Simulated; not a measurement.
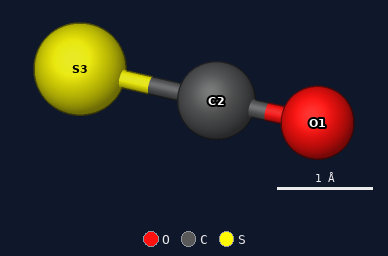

The starting structure (ball-and-stick view, seen at an oblique angle; atoms are numbered from 1 in the order of the input). Bond lengths as drawn: C–O 1.15 Å and C–S 1.56 Å.

## COS: geometry relaxation

System: COS.
Method: RKS PBE0-D4/def2-TZVP.

Figures and captions count atoms from 1; the log counts them from 0 in places.

**The program's output**
```
Functional definition: PBE0
  name "PBE0"
  cite "Adamo & Barone, J. Chem. Phys. 110, 6158 (1999) doi:10.1063/1.478522"
  cite "Perdew, Burke & Ernzerhof, Phys. Rev. Lett. 77, 3865 (1996) doi:10.1103/PhysRevLett.77.3865"
  parent pbe
  parameter a = 0.25
  parameter kappa = 0.804
  parameter beta = 0.06672455060314922
  exchange = (1 - a)*pbe_x(kappa = kappa, mu = beta*pi^2/3) + a*exact_x
  correlation = pbe_c(beta = beta)
602 factors; their error is unknown
mean field evaluation 1: about -13910.7195 eV, gradient 4.3e1 eV
mean field evaluation 2: about -13896.0499 eV, gradient 9.3e1 eV
mean field evaluation 4: about -13914.0505 eV, gradient 6.8e0 eV
mean field evaluation 8: about -13914.1999 eV, gradient 1.9e-1 eV
mean field evaluation 16: about -13914.1999 eV, gradient 4.1e-5 eV
mean field -13914.19988545 eV, -511.3374144069 hartree, gradient 4.1e-5 eV, S^2 0.000000; 0 other end points of the search recorded, 0 dependent functions left out
the calculation of the forces begins
reference -13914.19990310 eV, -511.3374150556 hartree; 15, 15 occupied and 84, 84 virtual orbitals, 602 factors
relax step   1: F+E_penalty+E_count = -13914.23888583 eV  Δ(F+E_penalty+E_count) = +0.000e0 eV  max|allowed force component| = 1.796e-1 eV/Å  Δτ_max = 0.0000 Å  (27 SCF iters, accepted)
these checks for a lower state are left out or cut short: starts, cluster_reference, orbital_swaps, neighbouring_geometries, increment
602 factors; their error is unknown
mean field -13914.20008204 eV, -511.3374216314 hartree, gradient 1.8e-5 eV, S^2 0.000000; 0 other end points of the search recorded, 0 dependent functions left out
the calculation of the forces begins
reference -13914.20009969 eV, -511.3374222801 hartree; 15, 15 occupied and 84, 84 virtual orbitals, 602 factors
relax step   2: F+E_penalty+E_count = -13914.23908237 eV  Δ(F+E_penalty+E_count) = -1.965e-4 eV  max|allowed force component| = 7.970e-2 eV/Å  Δτ_max = 0.0011 Å  (32 SCF iters, accepted)
these checks for a lower state are left out or cut short: starts, cluster_reference, orbital_swaps, neighbouring_geometries, increment
602 factors; their error is unknown
mean field evaluation 32: about -13914.2002 eV, gradient 1.8e-5 eV
mean field -13914.20017551 eV, -511.3374250663 hartree, gradient 1.8e-5 eV, S^2 0.000000; 0 other end points of the search recorded, 0 dependent functions left out
the calculation of the forces begins
reference -13914.20019316 eV, -511.3374257151 hartree; 15, 15 occupied and 84, 84 virtual orbitals, 602 factors
relax step   3: F+E_penalty+E_count = -13914.23916609 eV  Δ(F+E_penalty+E_count) = -8.371e-5 eV  max|allowed force component| = 9.374e-2 eV/Å  Δτ_max = 0.0024 Å  (32 SCF iters, accepted)
these checks for a lower state are left out or cut short: starts, cluster_reference, orbital_swaps, neighbouring_geometries, increment
602 factors; their error is unknown
mean field -13914.20031663 eV, -511.3374302524 hartree, gradient 1.8e-5 eV, S^2 0.000000; 0 other end points of the search recorded, 0 dependent functions left out
the calculation of the forces begins
reference -13914.20033428 eV, -511.3374309011 hartree; 15, 15 occupied and 84, 84 virtual orbitals, 602 factors
relax step   4: F+E_penalty+E_count = -13914.23931375 eV  Δ(F+E_penalty+E_count) = -1.477e-4 eV  max|allowed force component| = 2.892e-2 eV/Å  Δτ_max = 0.0014 Å  (32 SCF iters, accepted)
these checks for a lower state are left out or cut short: starts, cluster_reference, orbital_swaps, neighbouring_geometries, increment
602 factors; their error is unknown
mean field -13914.20032760 eV, -511.3374306555 hartree, gradient 1.8e-5 eV, S^2 0.000000; 0 other end points of the search recorded, 0 dependent functions left out
the calculation of the forces begins
reference -13914.20034525 eV, -511.3374313042 hartree; 15, 15 occupied and 84, 84 virtual orbitals, 602 factors
relax step   5: F+E_penalty+E_count = -13914.23932556 eV  Δ(F+E_penalty+E_count) = -1.181e-5 eV  max|allowed force component| = 4.747e-4 eV/Å  Δτ_max = 0.0008 Å  (32 SCF iters, accepted)
602 factors; their error is unknown
mean field evaluation 64: about -13914.2003 eV, gradient 2.4e-2 eV
```

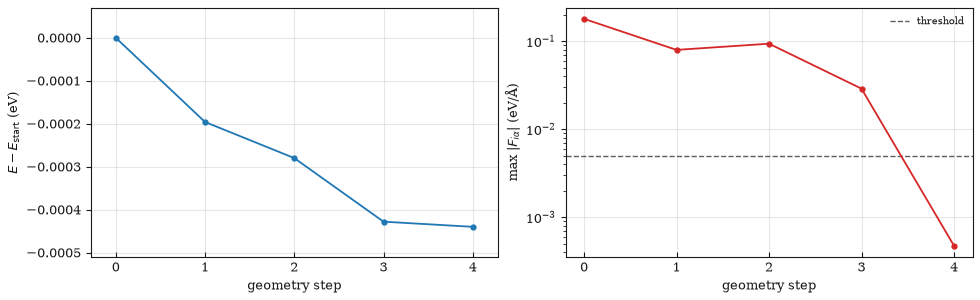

Progress of the relaxation, step by step (the first geometry is step 0 here and step 1 in the log). The largest move after the best rigid fit is that of C2, 0.005 Å. By element the largest moves are C 0.005 Å, O 0.003 Å, S 0.002 Å. The energy falls by next to nothing (0.0 eV) in 4 geometry steps. Largest force component: 0.18 eV/Å at the start, 0.00047 eV/Å at the end. (Atoms are counted from 1 in the order of the input.)

```
mean field -13914.20032760 eV, -511.3374306555 hartree, gradient 1.8e-5 eV, S^2 0.000000; 1 other end points of the search recorded, 0 dependent functions left out
the calculation of the forces begins
reference -13914.20034525 eV, -511.3374313042 hartree; 15, 15 occupied and 84, 84 virtual orbitals, 602 factors
Total energy: -13914.23934321 eV, -511.3388644528 hartree
Atom 0 at     0.470126    -1.151421     1.683796 Å, force     0.000137    -0.000475    -0.000358 eV/Å
Atom 1 at     0.198591    -0.223789     2.311167 Å, force    -0.000104     0.000365     0.000311 eV/Å
Atom 2 at    -0.168428     1.030047     3.159170 Å, force    -0.000033     0.000109     0.000047 eV/Å
Dipole moment:    -0.034460     0.117724     0.079618 e Å
```

**Trajectory as extended XYZ (Å, eV, eV/Å), 5 frames, from step=1 to step=5**
```
3
Properties=species:S:1:pos:R:3:forces:R:3 step=1 energy=-13914.23889
O     0.4708   -1.1531    1.6864   -0.0320   0.0996   0.0125
C     0.1973   -0.2203    2.3071    0.0574  -0.1796  -0.0270
S    -0.1678    1.0282    3.1606   -0.0254   0.0799   0.0145
3
Properties=species:S:1:pos:R:3:forces:R:3 step=2 energy=-13914.23908
O     0.4706   -1.1526    1.6860   -0.0110   0.0299  -0.0245
C     0.1976   -0.2212    2.3076    0.0273  -0.0797   0.0236
S    -0.1679    1.0286    3.1604   -0.0163   0.0498   0.0009
3
Properties=species:S:1:pos:R:3:forces:R:3 step=3 energy=-13914.23917
O     0.4706   -1.1529    1.6842   -0.0286   0.0937   0.0415
C     0.1982   -0.2229    2.3092    0.0125  -0.0361   0.0137
S    -0.1685    1.0306    3.1606    0.0161  -0.0577  -0.0551
3
Properties=species:S:1:pos:R:3:forces:R:3 step=4 energy=-13914.23931
O     0.4702   -1.1517    1.6841    0.0026  -0.0100  -0.0140
C     0.1985   -0.2236    2.3105   -0.0064   0.0241   0.0289
S    -0.1684    1.0301    3.1596    0.0038  -0.0141  -0.0149
3
Properties=species:S:1:pos:R:3:forces:R:3 step=5 energy=-13914.23933
O     0.4701   -1.1514    1.6838    0.0001  -0.0005  -0.0004
C     0.1986   -0.2238    2.3112   -0.0001   0.0004   0.0003
S    -0.1684    1.0300    3.1592    0.0000   0.0001   0.0000
```

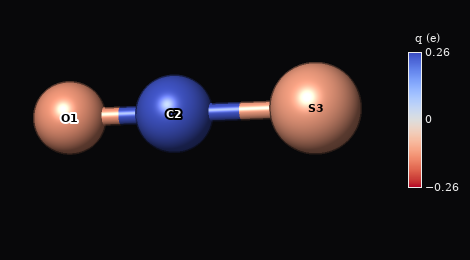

Mulliken charges, as the colour of each atom (ball-and-stick view, seen at a tilt; atoms are numbered from 1 in the order of the input; Mulliken charges depend strongly on the basis). By element: O −0.13, C +0.25 and S −0.12 e.

This output came from the following input.

**The input**
```yaml
crystal:
  periodic: [false, false, false]
  atoms:
    - {symbol: O, position_ang: [0.470791, -1.153052, 1.686352]}
    - {symbol: C, position_ang: [0.197253, -0.220336, 2.307137]}
    - {symbol: S, position_ang: [-0.167756, 1.028225, 3.160643]}
basis:
  gaussian: {orbitals: def2-TZVP}
hamiltonian: {xc: pbe0, dispersion: d4}
relax: {f_tol: 0.005, max_steps: 200}
```

Launch command:
```bash
dft run in.yaml --threads 4 --pin off --events-out ev --progress --plain --max-ram 9574MiB
```

**Key numbers**

| quantity | value |
| --- | --- |
| outcome | converged |
| total energy | −13914.2393 eV |
| mean-field energy | −13914.2003 eV |
| dispersion energy | −0.0390 eV |
| SCF solution under orbital rotations | stable |
| largest force (length of the vector) at the end | 0.001 eV/Å |
| dipole moment | 0.70 D |
| hardware | 4 threads of Arm Neoverse V2, 23 GiB of memory available, shared host |
| wall time | 2.5 s (CPU time 8.8 s) |
| peak memory | 0.49 GiB |
